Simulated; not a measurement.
# Bands by layer and vacuum level of the (111) face of fcc Pb (6-atom slab), part 2 of 2

How far below the vacuum do the levels of the (111) face of fcc Pb (6-atom slab) lie, and where along the normal do they sit? Spin–orbit coupling is left out of the bands unless a step names it.

DFT, PBEsol, plane-wave PAW, default files, scalar-relativistic.

So far: Starting point; Relaxing the atoms.

**3. Bands by layer**

This is the main run. States are solved along the surface zone's path and weighed by where they lie along the normal, since photoemission sees the top layers.

The input, input.yaml:

```yaml
crystal:
  lattice:
    - [3.5002068511, 0.0, 0.0]
    - [1.7501034256, 3.0312680516, 0.0]
    - [0.0, 0.0, 28.2895346325]
  atoms:
    - { symbol: Pb, position: [0.0, 0.0, 0.7496076862] }
    - { symbol: Pb, position: [0.3333333333, 0.3333333333, 0.6529171982] }
    - { symbol: Pb, position: [0.6666666667, 0.6666666667, 0.550511735] }
    - { symbol: Pb, position: [0.0, 0.0, 0.449488265] }
    - { symbol: Pb, position: [0.3333333333, 0.3333333333, 0.3470828018] }
    - { symbol: Pb, position: [0.6666666667, 0.6666666667, 0.2503923138] }
kpoints:
  mp_grid: { grid: [12, 12, 1] }
scf:
  occupations: { method: fermi_dirac, width: 0.05 }
  n_extra_bands: 11
hamiltonian:
  xc: pbesol
  pseudopotentials: { kind: paw }
output:
  forces: true
  write_potential: true
  volumetric_format: []
  efg: { contact_densities: true }
  dos:
    projected: true
    de: 0.05
    e_range: [-30, 12]
    method: { smearing: { sigma: 0.15, scheme: gaussian } }
  eigenstates:
    kpoints:
      - [-0.33333333, 0.33333333, 0.0]
      - [-0.36666667, 0.31666667, 0.0]
      - [-0.4, 0.3, 0.0]
      - [-0.43333333, 0.28333333, 0.0]
      - [-0.46666667, 0.26666667, 0.0]
      - [0.5, 0.25, 0.0]
      # [... 40 more points ...]
      - [-0.36666667, 0.26666667, 0.0]
      - [-0.35, 0.3, 0.0]
    e_range: [-8.0, 4.0]
    unfold:
      supercell_matrix: [[1, 0, 0], [0, 1, 0], [0, 0, 1]]
      layers:
        axis: 3
        edges: [0.108997, 0.298737, 0.451654, 0.548346, 0.701262, 0.891003]
```

Launch:

```sh
$ dft run input.yaml --threads 4 --pin off --max-ram 10240MiB --backend cpu --events-out ev --progress --plain --runs-dir out
```

Numbers of over 12 decimals in the logs are rounded to 6 here.

What it wrote:

```text
[...]
Pb: output.efg is read without spin–orbit coupling, which moves field gradients at and beside such atoms by some per cent and up to a factor of two; PAW files take it under magnetization.noncollinear and magnetization.spin_orbit
[...]
Crystal: 6 atoms, lattice volume = 300.154 Å³
Basis set: ecut = 420 eV, 5885 PW (Γ), exchange–correlation on 48×48×384 points (8 copies of the dense FFT grid, shifted against one another)
Bands: 53, of which v1, the nominal top of the filled ones, is band 42 counted from 1 (41 counted from 0)
Symmetry: 12 space group operations
[...]
k-points: 19 of 144
[...]
SCF iter   1: F=—  HF=-70529.192239 eV  |F-HF|=—  |Δ(HF+E_count)|=         —  Δρ=2.03e-3  dr2=1.91e-1  ethr=1.77e-3  ⟨swp⟩=8.8  Hψ=4468  notcnv=0  defer=8
[...]
SCF iter   7: F=-70529.182382 eV  HF=-70529.182382 eV  |F-HF|=2.56e-8  |Δ(HF+E_count)|=   6.59e-8  Δρ=2.07e-6  dr2=3.38e-8  ethr=1.19e-10  ⟨swp⟩=17.4  Hψ=9066  notcnv=0
SCF 1 converged in 7 iterations: F = -70529.182382 eV  dr2 = 3.38e-8
[...]
NSCF: frozen V_eff on 48 k-points
[...]
SCF converged after 7 iterations
Free energy (F): -70529.182382 eV
[...]
Internal energy: -70529.155378 eV  (E = F + TS)
E sigma→0 (E₀):  -70529.168880 eV
Entropy (-TS):   -0.027004 eV (-4.501 meV/atom)
Fermi energy:    5.003562 eV
[...]
--- Forces (eV/Å), atoms counted from 1 ---
  atom   1  Pb    -0.00000000     0.00000000    -0.02259369
  atom   2  Pb     0.00000000    -0.00000000     0.02793618
  atom   3  Pb    -0.00000000    -0.00000000     0.02317408
  atom   4  Pb     0.00000000     0.00000000    -0.02317408
  atom   5  Pb    -0.00000000     0.00000000    -0.02793618
  atom   6  Pb     0.00000000    -0.00000000     0.02259369
  max |Σ_I F_I| component: 4.63e-18 eV/Å
--- PAW observables at the nuclei: V_zz in 10²¹ V/m², potentials from the cell's mean, atoms counted from 1 ---
  atom   1  Pb V_zz =    +4.596714   η = 0.0000   by run symmetry: allowed
            electrostatic potential = -17474.334171 V   contact ρ = 16511725.738983 e/Å³
  atom   2  Pb V_zz =    -2.141320   η = 0.0000   by run symmetry: allowed
            electrostatic potential = -17474.404663 V   contact ρ = 16511755.127339 e/Å³
  atom   3  Pb V_zz =    -0.884684   η = 0.0000   by run symmetry: allowed
            electrostatic potential = -17474.337967 V   contact ρ = 16511745.174227 e/Å³
  atom   4  Pb V_zz =    -0.884684   η = 0.0000   by run symmetry: allowed
            electrostatic potential = -17474.337967 V   contact ρ = 16511745.174227 e/Å³
  atom   5  Pb V_zz =    -2.141320   η = 0.0000   by run symmetry: allowed
            electrostatic potential = -17474.404663 V   contact ρ = 16511755.127339 e/Å³
  atom   6  Pb V_zz =    +4.596714   η = 0.0000   by run symmetry: allowed
            electrostatic potential = -17474.334171 V   contact ρ = 16511725.738983 e/Å³
--- Band table (eV; the first three rows and the last of 19) ---
  k-point 0: bands = [... 38 lower, 4.1296, 6.0977, 7.7560, 8.8246, 8.9511, 10.6622, 10.6622, 10.6647, ... 7 higher]
  k-point 1: bands = [... 38 lower, 4.2274, 6.1620, 7.8147, 8.8947, 9.0112, 9.3324, 9.5775, 9.9917, ... 7 higher]
  k-point 2: bands = [... 38 lower, 4.4790, 6.1690, 7.1525, 7.3785, 7.6150, 8.3117, 8.4766, 9.1232, ... 7 higher]
  k-point 18: bands = [... 38 lower, 2.5451, 2.9655, 2.9655, 3.1592, 3.8200, 3.9410, 3.9410, 4.6998, ... 7 higher]
```

Run time: 17 s. Hardware: 4 threads of Arm Neoverse V1, shared host; peak memory 0.93 GiB.

The column dr2 measures how far the density is from self-consistency, as an energy; F and HF (Harris–Foulkes) agree once it is small.

This step gave:

```
zero of energy                                 : Fermi level
share of occupied states in no projected shell : 0.0028 of the occupied states in the window
DOS at the Fermi level                         : 3.263 states/eV/cell
```

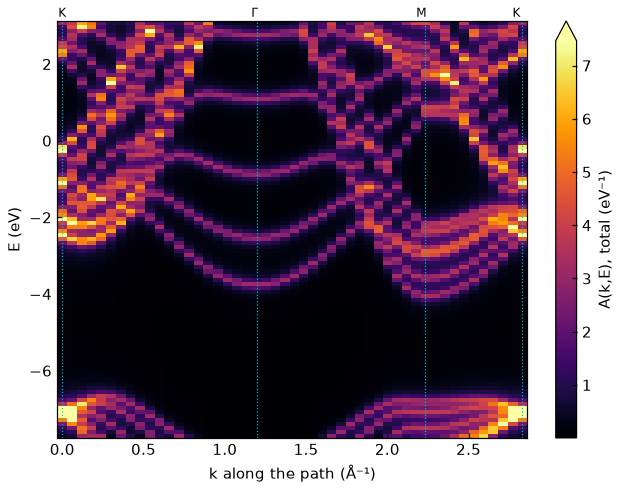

A(k,E), total over k along the path and E. Zero: Fermi level.

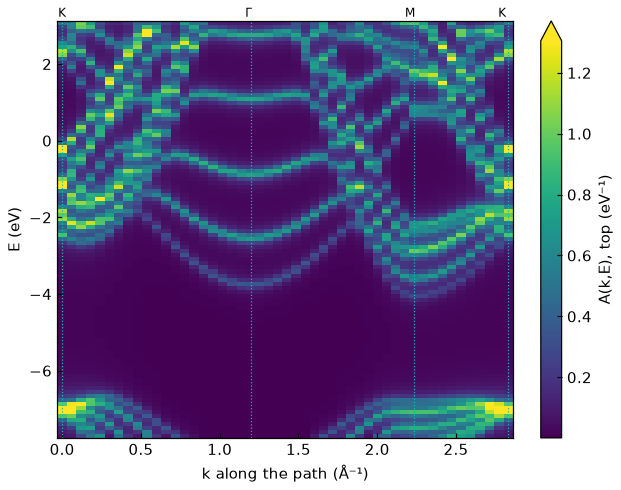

A(k,E), top over k along the path and E. Zero: Fermi level.

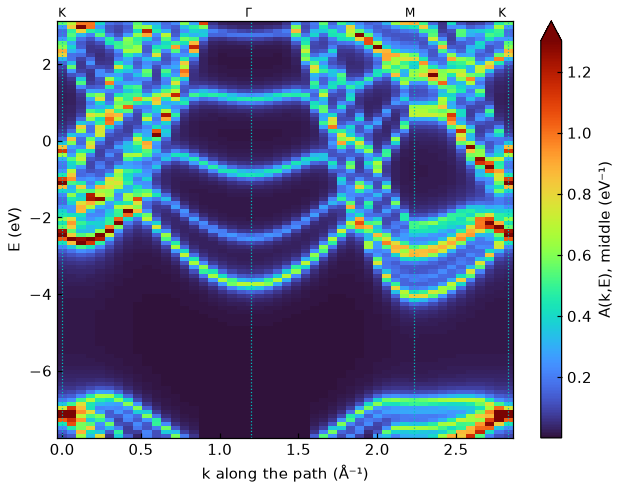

A(k,E), middle over k along the path and E. Zero: Fermi level.

Peaks of A(k,E) at the labelled points: for each region the eleven nearest the zero at most, each over 6 % of that point's highest, and the highest may be left out; weight and spread sum the levels within three half widths or 0.3 eV, so near peaks share levels. Peaks of the spectral function, the first 40 of 68 rows:

| point | weight on | E (eV) | A (1/eV) | weight near the peak | rms spread of levels (eV) |
| --- | --- | --- | --- | --- | --- |
| K | total | -7.14 | 14.94 | 6 | 0.066 |
| K | total | -2.46 | 10.01 | 3 | 0.005 |
| K | total | -2.04 | 7.678 | 3 | 0.091 |
| K | total | -1.08 | 8.037 | 3 | 0.057 |
| K | total | -0.22 | 8.303 | 3 | 0.046 |
| K | total | 2.3 | 6.999 | 3 | 0.105 |
| K | total | 2.5 | 4.477 | 3 | 0.105 |
| K | top | -7 | 3.006 | 0.992 | 0.034 |
| K | top | -2.46 | 0.937 | 0.268 | 0.004 |
| K | top | -2.02 | 1.157 | 0.559 | 0.097 |
| K | top | -1.86 | 1.147 | 0.559 | 0.097 |
| K | top | -1.16 | 1.567 | 0.642 | 0.06 |
| K | top | -0.22 | 1.571 | 0.559 | 0.045 |
| K | top | 2.3 | 1.377 | 0.551 | 0.098 |
| K | middle | -7.14 | 3.005 | 0.946 | 0.006 |
| K | middle | -2.46 | 2.321 | 0.718 | 0.005 |
| K | middle | -2.04 | 0.619 | 0.198 | 0.09 |
| K | middle | -1.08 | 1.47 | 0.543 | 0.055 |
| K | middle | -0.26 | 1.122 | 0.423 | 0.049 |
| K | middle | 2.3 | 1.046 | 0.437 | 0.103 |
| K | middle | 2.5 | 0.636 | 0.437 | 0.103 |
| Γ | total | -3.74 | 3.206 | 1 | 0 |
| Γ | total | -2.56 | 3.192 | 1 | 0 |
| Γ | total | -0.88 | 3.2 | 1 | 0 |
| Γ | total | 1.1 | 3.204 | 1 | 0 |
| Γ | total | 2.76 | 3.231 | 1 | 0 |
| Γ | top | -3.74 | 0.359 | 0.111 | 0 |
| Γ | top | -2.56 | 0.757 | 0.238 | 0 |
| Γ | top | -0.88 | 0.828 | 0.259 | 0 |
| Γ | top | 1.1 | 0.784 | 0.245 | 0 |
| Γ | top | 2.76 | 0.812 | 0.252 | 0 |
| Γ | middle | -3.74 | 0.689 | 0.216 | 0 |
| Γ | middle | -2.56 | 0.26 | 0.08 | 0 |
| Γ | middle | -0.88 | 0.473 | 0.148 | 0 |
| Γ | middle | 1.1 | 0.463 | 0.145 | 0 |
| Γ | middle | 2.76 | 0.185 | 0.057 | 0 |
| M | total | -2.96 | 4.697 | 2 | 0.068 |
| M | total | -2.88 | 4.732 | 2 | 0.068 |
| M | total | -2.4 | 4.091 | 2 | 0.104 |
| M | total | -2.22 | 3.952 | 2 | 0.104 |

The DOS has structure finer than the step of the table below, so its rows give means over 2 eV, whole bins alone (the curve runs from -19.1 to 2.83 eV). Peaks (eV: height): total -16.9: 139; Pb 6p -2.3: 4.84, -0.4: 3.56, 1.4: 4.38, 2.7: 6.21; Pb 6s -7.8: 3.85, -6.9: 4.55, -1.8: 0.656; Pb 5d -16.9: 138.

The DOS by E, zero at the Fermi level; means over each step; values in states/eV/cell:

| E (eV) | total | Pb 6p | Pb 6s | Pb 5d |
| --- | --- | --- | --- | --- |
| -18 | 7.20 | 0.0170 | 0.00786 | 7.17 |
| -16 | 22.8 | 0.0436 | 0.0122 | 22.7 |
| -14 | 0 | 0 | 0 | 0 |
| -12 | 0.225 | 0.0451 | 0.180 | 0 |
| -10 | 1.57 | 0.475 | 1.09 | 0.00592 |
| -8 | 3.39 | 0.539 | 2.82 | 0.0197 |
| -6 | 0.815 | 0.0320 | 0.778 | 0.00240 |
| -4 | 0.665 | 0.622 | 0.0298 | 0.00216 |
| -2 | 3.79 | 3.33 | 0.391 | 0.0161 |
| 0 | 3.09 | 2.68 | 0.320 | 0.0137 |

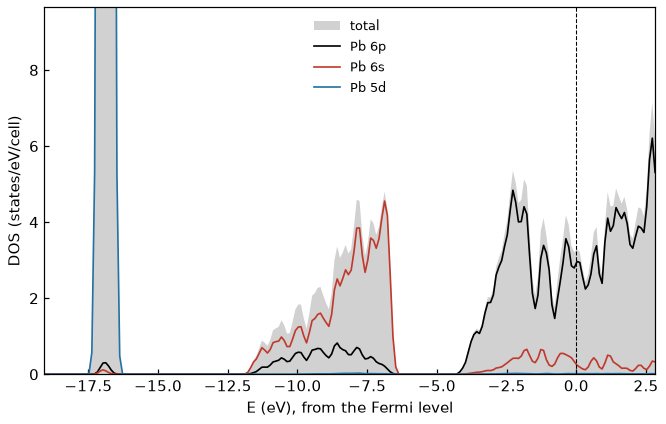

DOS against E. The peaks of deep states run off the scale.

Sums over each group's atoms; a table of it gives point samples, which can step over narrow peaks. Table of DOS of the group by E, zero at the Fermi level; 7 of 12 lines; values in states/eV:

| E (eV) | other layers: Pb 6p | other layers: Pb 6s | layer 1: Pb 6p | layer 3: Pb 6p | layer 2: Pb 6p | layer 2: Pb 6s | layer 1: Pb 6s |
| --- | --- | --- | --- | --- | --- | --- | --- |
| -12.5 | 0 | 0 | 0 | 0 | 0 | 0 | 0 |
| -10.0 | 0.279 | 0.593 | 0.0719 | 0.0927 | 0.114 | 0.190 | 0.199 |
| -7.5 | 0.223 | 1.58 | 0.0640 | 0.0694 | 0.0897 | 0.413 | 0.594 |
| -5.0 | 0 | 0 | 0 | 0 | 0 | 0 | 0 |
| -2.5 | 1.84 | 0.145 | 0.540 | 0.645 | 0.655 | 0.0463 | 0.0460 |
| 0.0 | 1.43 | 0.136 | 0.509 | 0.497 | 0.426 | 0.0518 | 0.0327 |
| 2.5 | 2.28 | 0.0895 | 0.754 | 0.768 | 0.758 | 0.0251 | 0.0346 |

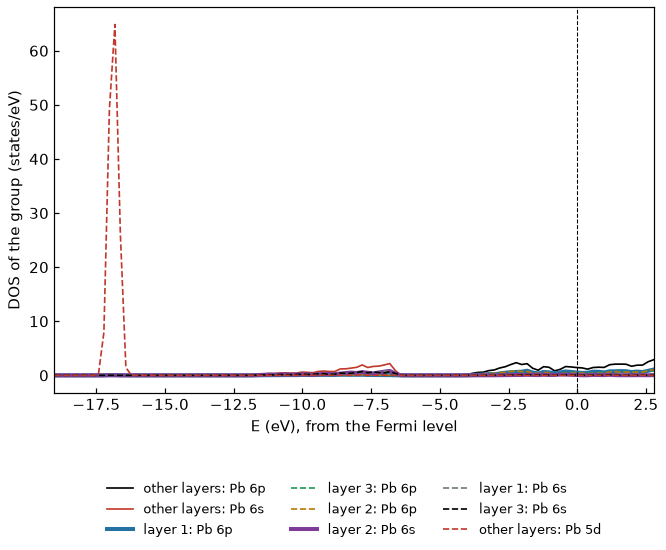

DOS of the group against E.

Simulated valence spectra by photon energy, shown to 13 eV, since a deeper line would dwarf them at some energies; the 100 % can be that line's tail at the edge; this run's widths, added to any smearing of the DOS itself: Gaussian 0.1 eV, Lorentzian 0.05 eV plus 0.08 an eV of depth. The intensity by binding energy, zero at the Fermi level; values in % of the maximum within 13 eV:

| binding energy (eV) | 21.2 eV | 60 eV | 1486.7 eV | 9251.7 eV |
| --- | --- | --- | --- | --- |
| 0 | 39.2 | 10.4 | 23.2 | 31.0 |
| 2 | 98.1 | 19.3 | 51.2 | 73.7 |
| 4 | 11.7 | 10.8 | 15.1 | 14.4 |
| 6 | 5.17 | 14.1 | 21.2 | 21.8 |
| 8 | 31.4 | 25.5 | 67.1 | 96.2 |
| 10 | 17.2 | 35.6 | 52.9 | 53.9 |
| 12 | - | 65.7 | 68.4 | 41.5 |

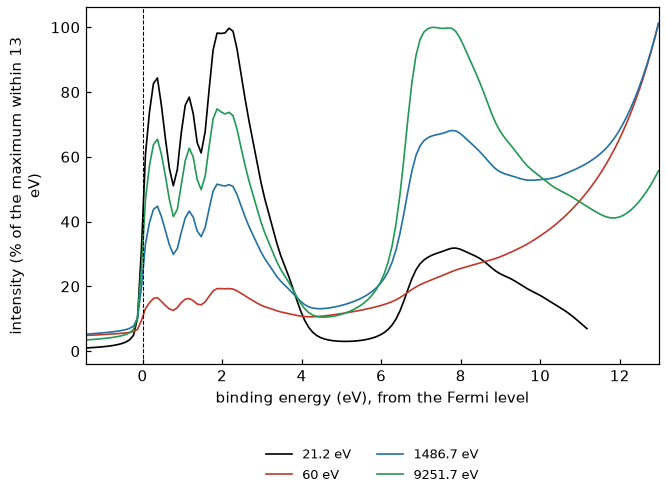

Intensity, plotted against binding energy.

Maxima picked by a test of local sharpness, so broad peaks and shoulders can be missing; peaks within 0.45 eV of a curve's cut are left out. Valence peaks, by row:

| photon energy (eV) | binding energy (eV) | height (% of the maximum within 13 eV) | main shell | its share (%) |
| --- | --- | --- | --- | --- |
| 21.2 | 7.85 | 31.86 | Pb 6s | 61.48 |
| 21.2 | 2.2 | 100 | Pb 6p | 97.01 |
| 21.2 | 1.9 | 98.57 | Pb 6p | 96.16 |
| 21.2 | 1.15 | 78.69 | Pb 6p | 95.32 |
| 21.2 | 0.35 | 85.46 | Pb 6p | 95.7 |
| 60 | 16.85 | 3065 | Pb 5d | 99.99 |
| 60 | 2.2 | 19.32 | Pb 6p | 49.18 |
| 60 | 1.15 | 16.29 | Pb 5d | 49.8 |
| 60 | 0.35 | 16.67 | Pb 6p | 51.37 |
| 1487 | 16.85 | 3022 | Pb 5d | 99.96 |
| 1487 | 7.8 | 68.17 | Pb 6s | 62.77 |
| 1487 | 2.2 | 51.48 | Pb 6p | 68.9 |
| 1487 | 1.9 | 51.66 | Pb 6p | 66.36 |
| 1487 | 1.2 | 43.31 | Pb 6p | 61.83 |
| 1487 | 0.35 | 45.12 | Pb 6p | 65.26 |
| 9252 | 16.85 | 1602 | Pb 5d | 99.88 |
| 9252 | 2.2 | 73.81 | Pb 6p | 76.32 |
| 9252 | 1.9 | 74.85 | Pb 6p | 72.52 |
| 9252 | 1.2 | 62.93 | Pb 6p | 67.32 |
| 9252 | 0.35 | 65.96 | Pb 6p | 70.58 |

The planar mean, electrostatic potential oscillates, so the rows of the table below give means over windows of 2.87 Å about each position, cut where the curve ends. Its maxima inside the range that stand out by 2 % of the span (Å: eV): 8.4: 0.876, 11.2: 1.42, 14.1: 1.33, 17.1: 1.42, 19.9: 0.876. Its minima: 7.1: -11.7, 9.9: -11.7, 12.7: -11.8, 15.6: -11.8, 18.4: -11.7, 21.2: -11.7.

From the Fermi level. Planar mean, electrostatic potential against z; means over each step:

| z (Å) | planar mean, electrostatic potential (eV) |
| --- | --- |
| 1.44 | 3.90 |
| 4.30 | 3.65 |
| 7.17 | -5.31 |
| 10.04 | -5.33 |
| 12.91 | -5.36 |
| 15.78 | -5.33 |
| 18.65 | -5.43 |
| 21.52 | -5.00 |
| 24.39 | 3.81 |
| 27.26 | 3.90 |

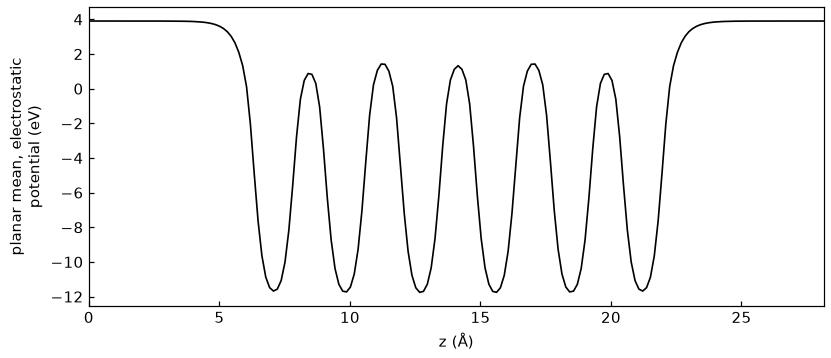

Planar mean, electrostatic potential against z.

Window up to 2.8 eV. Shell moments, by row:

| element | shell | occupied states an atom | centre of occupied part (eV) | rms width of occupied part (eV) | centre up to the window's top (eV) | rms width up to the window's top (eV) |
| --- | --- | --- | --- | --- | --- | --- |
| Pb | 6s | 1.835 | -7.536 | 2.542 | -7.015 | 3.241 |
| Pb | 6p | 2.137 | -3.158 | 3.177 | -1.002 | 3.384 |
| Pb | 5d | 9.99 | -16.85 | 0.5342 | -16.84 | 0.7137 |

The spectra weight each projected shell by its atomic cross section (Dirac–Hartree–Slater) and angular factor, for unpolarised light with the analyser at 60° from the beam. Broadening, on top of any smearing of the DOS itself: a Gaussian of 0.1 eV and a Lorentzian of 0.05 eV plus 0.08 times the binding energy (full widths), Fermi edge at 300 K. Each atom is damped by exp[−depth/(λ cos θ)], θ = 0° from the normal, λ from the universal curve. Curves are cut 10 eV under the photon energy, above any shell that the free atom's threshold puts out of reach, or at the lower edge of the window: 11.2 eV at 21.2 eV, 19.1 eV at 60 eV, 19.1 eV at 1486.7 eV and 19.1 eV at 9251.7 eV. Dipole terms alone, which is rough above 3 keV; no background, satellites or final-state effects.

How the area divides among the shells (%):

| shell | 21.2 eV | 60 eV | 1486.7 eV | 9251.7 eV |
| --- | --- | --- | --- | --- |
| Pb 6s | 20.1 | 0.1 | 2.4 | 8.0 |
| Pb 6p | 79.9 | 0.5 | 1.6 | 4.4 |
| Pb 5d | 0.0 | 99.4 | 95.9 | 87.6 |

Regions along c: top from 19.8 to 25.2 Å, middle from 12.8 to 15.5 Å. The middle region lies between layers and holds no atom.

States with weight above 0.08 nearest the zero at K of the zone, within the window kept, -8.0 to 3.1 eV (levels that the program groups as degenerate share a row):

| E (eV) | weight, total | weight, top | weight, middle |
| --- | --- | --- | --- |
| -2.47 | 2.00 | 0.19 | 0.35 |
| -2.46 | 1.00 | 0.08 | 0.37 |
| -2.04 | 2.00 | 0.28 | 0.14 |
| -1.84 | 1.00 | 0.28 | 0.06 |
| -1.18 | 1.00 | 0.33 | 0.16 |
| -1.06 | 2.00 | 0.31 | 0.38 |
| -0.30 | 1.00 | 0.17 | 0.22 |
| -0.21 | 2.00 | 0.39 | 0.20 |
| 2.29 | 2.00 | 0.40 | 0.30 |
| 2.51 | 1.00 | 0.15 | 0.14 |

States with weight above 0.08 nearest the zero at Γ of the zone, within the window kept, -8.0 to 3.1 eV (levels that the program groups as degenerate share a row):

| E (eV) | weight, total | weight, top | weight, middle |
| --- | --- | --- | --- |
| -3.75 | 1.00 | 0.11 | 0.22 |
| -2.55 | 1.00 | 0.24 | 0.08 |
| -0.87 | 1.00 | 0.26 | 0.15 |
| 1.09 | 1.00 | 0.24 | 0.14 |
| 2.75 | 1.00 | 0.25 | 0.06 |

States with weight above 0.08 nearest the zero at M of the zone, within the window kept, -8.0 to 3.1 eV (levels that the program groups as degenerate share a row):

| E (eV) | weight, total | weight, top | weight, middle |
| --- | --- | --- | --- |
| -2.99 | 1.00 | 0.08 | 0.20 |
| -2.86 | 1.00 | 0.29 | 0.18 |
| -2.41 | 1.00 | 0.14 | 0.09 |
| -2.20 | 1.00 | 0.22 | 0.17 |
| 0.70 | 1.00 | 0.16 | 0.21 |
| 0.87 | 1.00 | 0.15 | 0.14 |
| 1.65 | 1.00 | 0.14 | 0.16 |
| 1.80 | 1.00 | 0.27 | 0.12 |
| 2.16 | 1.00 | 0.07 | 0.25 |
| 2.48 | 1.00 | 0.17 | 0.03 |

The largest force component on a free atom is 0.028 eV/Å, so the atoms are at rest for these settings too. At the Fermi level the DOS is 3.26 states/eV a cell, and on the broadened curves Pb 6p holds 89 % of the total there.

**4. Outcome**

```yaml
work_function: 3.90 eV
```

What this shows: The Fermi level of the (111) face of fcc Pb (6-atom slab) lies 3.90 eV below the vacuum. These regions are too coarse for a count of the upper face's surface states. At 21.2 eV the valence spectrum has its highest listed peaks within 10.8 eV at 0.3 eV (Pb 6p), 1.1 eV (Pb 6p), 1.9 eV (Pb 6p), 2.2 eV (Pb 6p) and 7.8 eV (Pb 6s). At 1486.7 eV the valence spectrum has its highest listed peaks within 13 eV at 0.3 eV (Pb 6p), 1.2 eV (Pb 6p), 1.9 eV (Pb 6p), 2.2 eV (Pb 6p) and 7.8 eV (Pb 6s), and the deeper Pb 5d line at 16.9 eV is higher still (without the spin–orbit splitting that a measurement shows). The shell named is the one with most of the intensity, cross sections included, not always the one with most states there. Semilocal functionals put filled localised shells such as Pb 5d too near the top of the filled states. Small or evenly spaced maxima in the DOS and spectra can be ripples of the k-mesh or the slab's few quantum-well levels. Spin–orbit coupling is left out, which matters for the heavy atoms here.

[Logs are printed without paths, hosts, clocks, repeated set-up lines and the standing remarks that a program may print on its own settings, such as how far it seeks lower states.]

[Hosts, paths, dates, database ids (printed as entryN), source tags and the programs' standing remarks are cut or masked in the printed files.]

[Maps of the electrostatic potential energy from the program leave out the sawtooth potential of an applied field or a dipole correction, so their vacuum need not be flat; work functions include it.]
